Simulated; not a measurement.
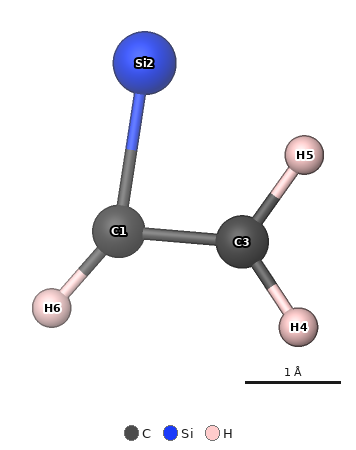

**Figure 1.** The input geometry (ball-and-stick view, seen at a tilt; atoms are numbered from 1 in the order of the input).

**Single-point calculation of C2H3Si (charge +1)**

- system: C2H3Si, charge +1
- method: RKS PBE0-D4/def2-TZVPP

The geometry comes from this level: PBE0-D4/def2-TZVP.

## Log
```
Functional definition: PBE0
  name "PBE0"
  cite "Adamo & Barone, J. Chem. Phys. 110, 6158 (1999) doi:10.1063/1.478522"
  cite "Perdew, Burke & Ernzerhof, Phys. Rev. Lett. 77, 3865 (1996) doi:10.1103/PhysRevLett.77.3865"
  parent pbe
  parameter a = 0.25
  parameter kappa = 0.804
  parameter beta = 0.06672455060314922
  exchange = (1 - a)*pbe_x(kappa = kappa, mu = beta*pi^2/3) + a*exact_x
  correlation = pbe_c(beta = beta)
828 factors; their error is unknown
mean field evaluation 1: about -9971.0544 eV, gradient 7.5e1 eV
mean field evaluation 2: about -9918.1145 eV, gradient 1.4e2 eV
mean field evaluation 4: about -9985.1553 eV, gradient 1.0e1 eV
mean field evaluation 8: about -9985.4196 eV, gradient 1.4e-1 eV
mean field evaluation 16: about -9985.4358 eV, gradient 2.4e-5 eV
mean field -9985.43583598 eV, -366.9579986008 hartree, gradient 2.4e-5 eV, S^2 0.000000; 0 other end points of the search recorded, 0 dependent functions left out
reference -9985.43586140 eV, -366.9579995349 hartree; 14, 14 occupied and 132, 132 virtual orbitals, 828 factors
Total energy: -9985.50693648 eV, -366.9606114959 hartree
```

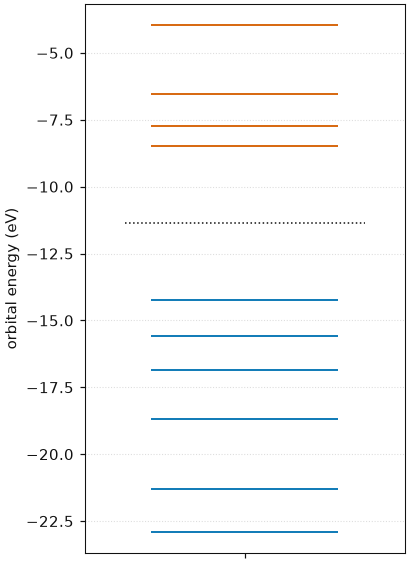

**Figure 2.** Orbital energies near the frontier; the dotted line parts filled from empty levels, and levels within 0.02 eV of each other stand side by side. Highest filled −14.25 eV, lowest empty −8.49 eV, 5.76 eV apart.

This output came from the following input.

## Input file
```yaml
crystal:
  periodic: [false, false, false]
  atoms:
    - {symbol: C, position_ang: [0.092210, -1.606412, 0.300168]}
    - {symbol: Si, position_ang: [1.523123, -1.415927, -0.761085]}
    - {symbol: C, position_ang: [-0.137427, -0.304156, 0.080034]}
    - {symbol: H, position_ang: [-0.940494, 0.327158, 0.459535]}
    - {symbol: H, position_ang: [0.546744, 0.306044, -0.579629]}
    - {symbol: H, position_ang: [-0.497499, -2.274928, 0.910545]}
basis:
  gaussian: {orbitals: def2-TZVPP}
total_charge: 1
hamiltonian: {xc: pbe0, dispersion: d4}
output: {orbitals: {seedname: orbitals}}
```

Launch command:
```bash
dft run in.yaml --threads 2 --pin off --events-out ev --progress --plain --max-ram 4352MiB
```

## Summary

| quantity | value |
| --- | --- |
| outcome | converged |
| total energy | −9985.5069 eV |
| mean-field energy | −9985.4359 eV |
| dispersion energy | −0.0711 eV |
| SCF solution under orbital rotations | stable |
| HOMO | −14.25 eV |
| LUMO | −8.49 eV |
| hardware | 2 threads of Arm Neoverse N1, 45 GiB of memory available, shared host |
| wall time | 2.7 s (CPU time 4.9 s) |
| peak memory | 0.23 GiB |
